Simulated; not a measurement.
**Geometry relaxation, with input and output: InP (part 1 of 2)**

The run: geometry relaxation of InP (F-43m, 2 atoms in the cell). Method and program: DFT PBE, scalar-relativistic, plane waves, PAW, no spin polarisation.

The structure derives from an entry of the Crystallography Open Database. It belongs to a series of runs on one base structure; here: relaxed at 20 GPa. Figures and captions count atoms from 1; the log counts them from 0 in places.

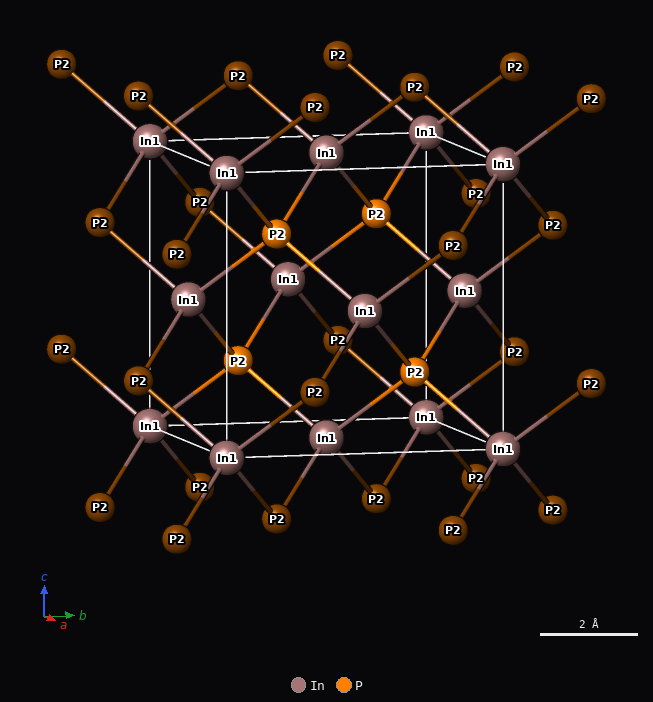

The structure as given in the input (ball-and-stick view of the cell 4 times as large as that of the calculation, set on its symmetry axes, seen slightly off an axis; neighbours outside the cell are drawn fainter; atoms are numbered from 1 in the order of the input). Near neighbours in the crystal (not all of them lie inside the picture): In has 4 P at 2.58 Å; P has 4 In at 2.58 Å.

Input file
```yaml
crystal:
  lattice:
    - [0.0, 2.9796445516, 2.9796445516]
    - [2.9796445516, 0.0, 2.9796445516]
    - [2.9796445516, 2.9796445516, 0.0]
  atoms:
    - { symbol: In, position: [0.0, 0.0, 0.0] }
    - { symbol: P, position: [0.75, 0.75, 0.75] }
basis:
  ecutwfc: 420
kpoints:
  mp_grid: { grid: [10, 10, 10] }
hamiltonian:
  xc: pbe
scf:
  occupations: { method: fixed }
output:
  forces: true
  stress: true
  eigenvalues: true
relax:
  adjacent_minimum: "off"
  f_tol: 0.001
  max_steps: 60
  cell: { stress_tol: 0.02, p_target: 20.0 }
```

Command:
```bash
dft run input.yaml --threads 1 --pin off --max-ram 3072MiB --backend cpu --events-out ev --progress --plain --runs-dir out
```

Output
```
Engine: dft, aarch64-unknown-linux-gnu
Pseudopotentials: kind: paw
Pseudopotential: In, paw, valence charge 13, recommended cutoff 420 eV (normal), In.paw
Pseudopotential: P, paw, valence charge 5, recommended cutoff 420 eV (normal), P.paw
Functional definition: PBE
  parameter kappa = 0.804
  parameter beta = 0.06672455060314922
  exchange = pbe_x(kappa = kappa, mu = beta*pi^2/3)
  correlation = pbe_c(beta = beta)
Crystal: 2 atoms, lattice volume = 52.908 Å³
Basis set: ecut = 420 eV, 1037 PW (Γ), exchange–correlation on 60×60×60 points (8 copies of the dense FFT grid, shifted against one another)
Bands: 13, of which v1, the nominal top of the filled ones, is band 9 counted from 1 (8 counted from 0)
Symmetry: 24 space group operations
Space group: F-43m (ITA 216), of the structure as read, at distance tolerance 3.8e-5 Å
k-points: 47 of 1000 (time reversal used)
Non-local potential: In, projectors of the file, l = 0: 2, l = 1: 2, l = 2: 2, l = 3: 2
Non-local potential: P, projectors of the file, l = 0: 2, l = 1: 2, l = 2: 2
PAW form: soft (Blöchl's): semilocal exchange-correlation on the pseudo side does not see the compensation charge
PAW one-centre angular grid: In, 590 points (default); XC on 64 Gauss nodes
PAW one-centre angular grid: P, 110 points (default); XC on 64 Gauss nodes
Initial density: superposition of atomic densities (neutral atoms: chi_scale 0, normalization atom), corrected by the library's trained network
Initial wavefunctions: pseudopotential atomic-orbital guess
Functional: x = pbe(κ = 0.804, μ = 0.2195149727645171), c = pbe(β = 0.06672455060314922)
SCF iter   1: F=—  HF=-6354.010520 eV  |F-HF|=—  |Δ(HF+E_count)|=         —  Δρ=1.96e-3  dr2=4.56e-3  ethr=1.77e-3  ⟨swp⟩=5.0  Hψ=3218  notcnv=0  defer=86
preconditioner: auto → none  [insulator: Δε(μ)=0.428 eV  Ē_g=14.545 eV  n_scr=14 (ndim 8)  ℏωp=21.7 eV  f_vac=0.030  ε∞_Penn≈3.2]
SCF iter   2: F=—  HF=-6354.008458 eV  |F-HF|=—  |Δ(HF+E_count)|=   2.06e-3  Δρ=1.16e-3  dr2=7.39e-4  ethr=2.53e-5  ⟨swp⟩=3.0  Hψ=1595  notcnv=0  defer=90
SCF iter   3: F=—  HF=-6354.008283 eV  |F-HF|=—  |Δ(HF+E_count)|=   1.75e-4  Δρ=3.48e-4  dr2=7.15e-5  ethr=4.11e-6  ⟨swp⟩=2.0  Hψ=1131  notcnv=0  defer=88
SCF iter   4: F=—  HF=-6354.008342 eV  |F-HF|=—  |Δ(HF+E_count)|=   5.92e-5  Δρ=1.04e-4  dr2=4.84e-6  ethr=3.97e-7  ⟨swp⟩=2.9  Hψ=1317  notcnv=0  defer=86
SCF iter   5: F=—  HF=-6354.008347 eV  |F-HF|=—  |Δ(HF+E_count)|=   5.18e-6  Δρ=7.51e-5  dr2=2.53e-6  ethr=2.69e-8  ⟨swp⟩=2.0  Hψ=1036  notcnv=0  defer=89
SCF iter   6: F=-6354.008347 eV  HF=-6354.008347 eV  |F-HF|=1.05e-8  |Δ(HF+E_count)|=   7.24e-7  Δρ=8.34e-6  dr2=2.84e-8  ethr=5.56e-10  ⟨swp⟩=8.6  Hψ=4295  notcnv=0
SCF 1 converged in 6 iterations: F = -6354.008347 eV  dr2 = 2.84e-8
  greatest PAW one-centre occupation: 0.981 electrons in one spin orbital (limit 2), on the In atom at site 0 (counted from 0), in its partial waves of l = 2
relax step   1: F+E_penalty+E_count = -6354.00834652 eV  Δ(F+E_penalty+E_count) = +0.000e0 eV  max|allowed force component| = 2.498e-16 eV/Å  Δτ_max = 0.0000 Å  P = +0.004 GPa  Ω = 52.908 Å³  (6 SCF iters, dr2 threshold 1.00e-7 eV, accepted)
Crystal: 2 atoms, lattice volume = 45.542 Å³
Basis set: ecut = 420 eV, 893 PW (Γ), exchange–correlation on 60×60×60 points (8 copies of the dense FFT grid, shifted against one another)
Initial density: handed on by an earlier stage of this run
Initial wavefunctions: those handed on with the density
iter 1 solved again at ethr=2.18e-4 eV; its pass at ethr=3.10e-3 eV (dr2=3.92e-2 eV) is discarded
SCF iter   1: F=—  HF=-6353.767766 eV  |F-HF|=—  |Δ(HF+E_count)|=         —  Δρ=6.97e-3  dr2=3.97e-2  ethr=2.18e-4  ⟨swp⟩=1.5  Hψ=4121  notcnv=0  defer=70
preconditioner: auto → none  [insulator: Δε(μ)=1.296 eV  Ē_g=15.120 eV  n_scr=14 (ndim 8)  ℏωp=23.3 eV  f_vac=0.000  ε∞_Penn≈3.4]
SCF iter   2: F=—  HF=-6353.756895 eV  |F-HF|=—  |Δ(HF+E_count)|=   1.09e-2  Δρ=2.37e-3  dr2=2.30e-3  ethr=2.18e-4  ⟨swp⟩=3.0  Hψ=953  notcnv=0  defer=92
SCF iter   3: F=—  HF=-6353.756987 eV  |F-HF|=—  |Δ(HF+E_count)|=   9.21e-5  Δρ=1.03e-3  dr2=4.29e-4  ethr=1.28e-5  ⟨swp⟩=3.5  Hψ=1221  notcnv=0  defer=92
SCF iter   4: F=—  HF=-6353.757190 eV  |F-HF|=—  |Δ(HF+E_count)|=   2.03e-4  Δρ=2.17e-4  dr2=1.71e-5  ethr=2.38e-6  ⟨swp⟩=2.2  Hψ=907  notcnv=0  defer=88
SCF iter   5: F=—  HF=-6353.757199 eV  |F-HF|=—  |Δ(HF+E_count)|=   9.07e-6  Δρ=4.31e-5  dr2=5.40e-7  ethr=9.52e-8  ⟨swp⟩=2.1  Hψ=1002  notcnv=0  defer=71
SCF iter   6: F=-6353.757200 eV  HF=-6353.757200 eV  |F-HF|=7.35e-9  |Δ(HF+E_count)|=   9.90e-7  Δρ=4.40e-6  dr2=1.28e-8  ethr=1.11e-9  ⟨swp⟩=9.8  Hψ=3955  notcnv=0
SCF 2 converged in 6 iterations: F = -6353.757200 eV  dr2 = 1.28e-8
  greatest PAW one-centre occupation: 0.980 electrons in one spin orbital (limit 2), on the In atom at site 0 (counted from 0), in its partial waves of l = 2
relax step   2: F+E_penalty+E_count = -6353.75719963 eV  Δ(F+E_penalty+E_count) = +2.511e-1 eV  max|allowed force component| = 4.163e-17 eV/Å  Δτ_max = 0.0000 Å  P = +12.643 GPa  Ω = 45.542 Å³  energy of the carried Pulay correction = +1.720e-3 eV  (6 SCF iters, dr2 threshold 2.00e-7 eV, accepted)
Crystal: 2 atoms, lattice volume = 42.136 Å³
Basis set: ecut = 420 eV, 869 PW (Γ), exchange–correlation on 60×60×60 points (8 copies of the dense FFT grid, shifted against one another)
iter 1 solved again at ethr=7.48e-5 eV; its pass at ethr=3.10e-3 eV (dr2=1.35e-2 eV) is discarded
SCF iter   1: F=—  HF=-6353.390942 eV  |F-HF|=—  |Δ(HF+E_count)|=         —  Δρ=4.22e-3  dr2=1.32e-2  ethr=7.48e-5  ⟨swp⟩=2.1  Hψ=4048  notcnv=0  defer=79
preconditioner: auto → none  [insulator: Δε(μ)=1.461 eV  Ē_g=15.486 eV  n_scr=14 (ndim 8)  ℏωp=24.3 eV  f_vac=0.000  ε∞_Penn≈3.5]
SCF iter   2: F=—  HF=-6353.387115 eV  |F-HF|=—  |Δ(HF+E_count)|=   3.83e-3  Δρ=1.31e-3  dr2=6.18e-4  ethr=7.36e-5  ⟨swp⟩=2.7  Hψ=945  notcnv=0  defer=88
SCF iter   3: F=—  HF=-6353.387195 eV  |F-HF|=—  |Δ(HF+E_count)|=   8.01e-5  Δρ=5.89e-4  dr2=1.20e-4  ethr=3.44e-6  ⟨swp⟩=3.0  Hψ=1153  notcnv=0  defer=86
SCF iter   4: F=—  HF=-6353.387268 eV  |F-HF|=—  |Δ(HF+E_count)|=   7.27e-5  Δρ=1.17e-4  dr2=4.69e-6  ethr=6.67e-7  ⟨swp⟩=2.0  Hψ=884  notcnv=0  defer=82
SCF iter   5: F=-6353.387271 eV  HF=-6353.387271 eV  |F-HF|=1.56e-7  |Δ(HF+E_count)|=   2.89e-6  Δρ=1.97e-5  dr2=1.06e-7  ethr=1.11e-9  ⟨swp⟩=9.3  Hψ=4687  notcnv=0
SCF 3 converged in 5 iterations: F = -6353.387271 eV  dr2 = 1.06e-7
relax step   3: F+E_penalty+E_count = -6353.38727117 eV  Δ(F+E_penalty+E_count) = +3.699e-1 eV  max|allowed force component| = 6.939e-17 eV/Å  Δτ_max = 0.0000 Å  P = +22.877 GPa  Ω = 42.136 Å³  energy of the carried Pulay correction = +2.606e-3 eV  (5 SCF iters, dr2 threshold 2.00e-7 eV, accepted)
Crystal: 2 atoms, lattice volume = 43.041 Å³
iter 1 solved again at ethr=6.32e-6 eV; its pass at ethr=3.10e-3 eV (dr2=1.14e-3 eV) is discarded
SCF iter   1: F=—  HF=-6353.507639 eV  |F-HF|=—  |Δ(HF+E_count)|=         —  Δρ=1.21e-3  dr2=1.13e-3  ethr=6.32e-6  ⟨swp⟩=3.0  Hψ=4030  notcnv=0  defer=88
preconditioner: auto → none  [insulator: Δε(μ)=1.437 eV  Ē_g=15.429 eV  n_scr=14 (ndim 8)  ℏωp=24.0 eV  f_vac=0.003  ε∞_Penn≈3.4]
SCF iter   2: F=—  HF=-6353.507320 eV  |F-HF|=—  |Δ(HF+E_count)|=   3.19e-4  Δρ=3.76e-4  dr2=5.33e-5  ethr=6.27e-6  ⟨swp⟩=2.3  Hψ=904  notcnv=0  defer=89
SCF iter   3: F=—  HF=-6353.507329 eV  |F-HF|=—  |Δ(HF+E_count)|=   8.74e-6  Δρ=1.70e-4  dr2=1.04e-5  ethr=2.96e-7  ⟨swp⟩=3.0  Hψ=1080  notcnv=0  defer=82
SCF iter   4: F=—  HF=-6353.507335 eV  |F-HF|=—  |Δ(HF+E_count)|=   6.36e-6  Δρ=3.14e-5  dr2=3.49e-7  ethr=5.80e-8  ⟨swp⟩=2.0  Hψ=788  notcnv=0  defer=87
SCF iter   5: F=-6353.507335 eV  HF=-6353.507335 eV  |F-HF|=1.55e-8  |Δ(HF+E_count)|=   2.63e-7  Δρ=5.84e-6  dr2=9.61e-9  ethr=1.11e-9  ⟨swp⟩=9.2  Hψ=4054  notcnv=0
SCF 4 converged in 5 iterations: F = -6353.507335 eV  dr2 = 9.61e-9
relax step   4: F+E_penalty+E_count = -6353.50733520 eV  Δ(F+E_penalty+E_count) = -1.201e-1 eV  max|allowed force component| = 2.891e-17 eV/Å  Δτ_max = 0.0000 Å  P = +19.776 GPa  Ω = 43.041 Å³  energy of the carried Pulay correction = +2.364e-3 eV  (5 SCF iters, dr2 threshold 2.00e-7 eV, accepted)
Crystal: 2 atoms, lattice volume = 42.974 Å³
iter 1 solved again at ethr=2.99e-8 eV; its pass at ethr=3.10e-3 eV (dr2=5.38e-6 eV) is discarded
SCF iter   1: F=—  HF=-6353.499081 eV  |F-HF|=—  |Δ(HF+E_count)|=         —  Δρ=8.76e-5  dr2=5.76e-6  ethr=2.99e-8  ⟨swp⟩=2.8  Hψ=3659  notcnv=0  defer=32
preconditioner: auto → none  [insulator: Δε(μ)=1.451 eV  Ē_g=15.425 eV  n_scr=14 (ndim 8)  ℏωp=24.0 eV  f_vac=0.001  ε∞_Penn≈3.4]
SCF iter   2: F=—  HF=-6353.499079 eV  |F-HF|=—  |Δ(HF+E_count)|=   2.01e-6  Δρ=2.73e-5  dr2=2.80e-7  ethr=2.99e-8  ⟨swp⟩=2.0  Hψ=792  notcnv=0  defer=48
SCF iter   3: F=-6353.499079 eV  HF=-6353.499079 eV  |F-HF|=1.38e-8  |Δ(HF+E_count)|=   1.29e-8  Δρ=1.22e-5  dr2=5.34e-8  ethr=6.97e-10  ⟨swp⟩=8.3  Hψ=3846  notcnv=0
SCF 5 converged in 3 iterations: F = -6353.499079 eV  dr2 = 5.34e-8
relax step   5: F+E_penalty+E_count = -6353.49907935 eV  Δ(F+E_penalty+E_count) = +8.256e-3 eV  max|allowed force component| = 5.089e-17 eV/Å  Δτ_max = 0.0000 Å  P = +19.994 GPa  Ω = 42.974 Å³  energy of the carried Pulay correction = +2.382e-3 eV  (3 SCF iters, dr2 threshold 1.25e-7 eV, accepted)
Basis set: ecut = 420 eV, 869 PW (Γ), exchange–correlation on 54×54×54 points (8 copies of the dense FFT grid, shifted against one another)
Initial wavefunctions: pseudopotential atomic-orbital guess (no wavefunctions were taken with the density)
iter 1 solved again at ethr=9.19e-7 eV; its pass at ethr=3.10e-3 eV (dr2=1.65e-4 eV) is discarded
SCF iter   1: F=—  HF=-6353.497057 eV  |F-HF|=—  |Δ(HF+E_count)|=         —  Δρ=2.76e-4  dr2=5.17e-6  ethr=9.19e-7  ⟨swp⟩=3.3  Hψ=4914  notcnv=0  defer=93
preconditioner: auto → none  [insulator: Δε(μ)=1.450 eV  Ē_g=15.425 eV  n_scr=14 (ndim 8)  ℏωp=24.0 eV  f_vac=0.001  ε∞_Penn≈3.4]
SCF iter   2: F=—  HF=-6353.497059 eV  |F-HF|=—  |Δ(HF+E_count)|=   2.29e-6  Δρ=1.29e-4  dr2=1.22e-6  ethr=2.87e-8  ⟨swp⟩=2.0  Hψ=957  notcnv=0  defer=89
SCF iter   3: F=—  HF=-6353.497058 eV  |F-HF|=—  |Δ(HF+E_count)|=   1.39e-6  Δρ=2.62e-5  dr2=1.11e-7  ethr=6.80e-9  ⟨swp⟩=3.0  Hψ=1031  notcnv=0  defer=86
SCF iter   4: F=—  HF=-6353.497058 eV  |F-HF|=—  |Δ(HF+E_count)|=   3.16e-8  Δρ=4.68e-6  dr2=7.36e-9  ethr=6.19e-10  ⟨swp⟩=2.0  Hψ=1040  notcnv=0  defer=86
SCF iter   5: F=—  HF=-6353.497058 eV  |F-HF|=—  |Δ(HF+E_count)|=  4.28e-10  Δρ=1.35e-6  dr2=3.03e-10  ethr=4.09e-11  ⟨swp⟩=3.6  Hψ=1214  notcnv=0  defer=87
SCF iter   6: F=—  HF=-6353.497058 eV  |F-HF|=—  |Δ(HF+E_count)|=  2.50e-10  Δρ=2.18e-7  dr2=5.26e-12  ethr=1.68e-12  ⟨swp⟩=2.4  Hψ=785  notcnv=0  defer=86
SCF iter   7: F=-6353.497058 eV  HF=-6353.497058 eV  |F-HF|=0.00e0  |Δ(HF+E_count)|=  1.27e-11  Δρ=1.74e-8  dr2=6.57e-14  ethr=1.00e-12  ⟨swp⟩=10.3  Hψ=3850  notcnv=0
SCF 6 converged in 7 iterations: F = -6353.497058 eV  dr2 = 6.57e-14
relax step   6: F+E_penalty+E_count = -6353.49705793 eV  Δ(F+E_penalty+E_count) = +2.021e-3 eV  max|allowed force component| = 3.701e-17 eV/Å  Δτ_max = 0.0000 Å  P = +19.978 GPa  Ω = 42.974 Å³  stress off target by 2.19e-2 GPa  SCF on the basis re-selected at this cell (its energy is not comparable with the rows above)  (7 SCF iters)
basis re-selected at this cell: Δ(F+E_penalty+E_count) = +2.021e-3 eV, ΔP = -0.016 GPa vs the last step (what re-selecting the basis moved, of the pressure what is left beyond the Pulay correction that the steps carried, after the strain that the cell walked since its last selection, with what the two solves' SCF thresholds leave and, on support functions, any second-order correction that the steps lacked; it is no measure of the basis error at this ecutwfc). The dense FFT grid was sized anew with the basis: this SCF ran on 27×27×27 points, the steps before it on 30×30×30, so part of this shift can come from that change (see relax.cell in the input reference). This SCF's stress stands 2.19e-2 GPa from its target on what of the cell is left free (relax.cell.stress_tol is 2.00e-2 GPa) and its largest allowed force component is 3.70e-17 eV/Å (relax.f_tol is 1.00e-3 eV/Å): not within both, so this SCF does not close the relaxation
Crystal: 2 atoms, lattice volume = 42.967 Å³
iter 1 solved again at ethr=3.11e-10 eV; its pass at ethr=3.10e-3 eV (dr2=5.60e-8 eV) is discarded
SCF iter   1: F=—  HF=-6353.496229 eV  |F-HF|=—  |Δ(HF+E_count)|=         —  Δρ=8.76e-6  dr2=5.91e-8  ethr=3.11e-10  ⟨swp⟩=2.7  Hψ=3572  notcnv=0
preconditioner: auto → none  [insulator: Δε(μ)=1.449 eV  Ē_g=15.426 eV  n_scr=14 (ndim 8)  ℏωp=24.0 eV  f_vac=0.001  ε∞_Penn≈3.4]
SCF iter   2: F=—  HF=-6353.496229 eV  |F-HF|=—  |Δ(HF+E_count)|=   3.00e-7  Δρ=2.82e-6  dr2=3.06e-9  ethr=3.11e-10  ⟨swp⟩=2.0  Hψ=801  notcnv=0
SCF iter   3: F=-6353.496229 eV  HF=-6353.496229 eV  |F-HF|=3.01e-10  |Δ(HF+E_count)|=  1.60e-10  Δρ=1.28e-6  dr2=6.08e-10  ethr=6.64e-12  ⟨swp⟩=6.4  Hψ=3377  notcnv=0
SCF 7 converged in 3 iterations: F = -6353.496229 eV  dr2 = 6.08e-10
```

The PBE cell relaxation behind this (2 atoms in its input) took 23 s (wall time) on one thread of Arm Neoverse V2, with a peak memory of 0.34 GiB. The host was shared with other jobs. The program was a development build.
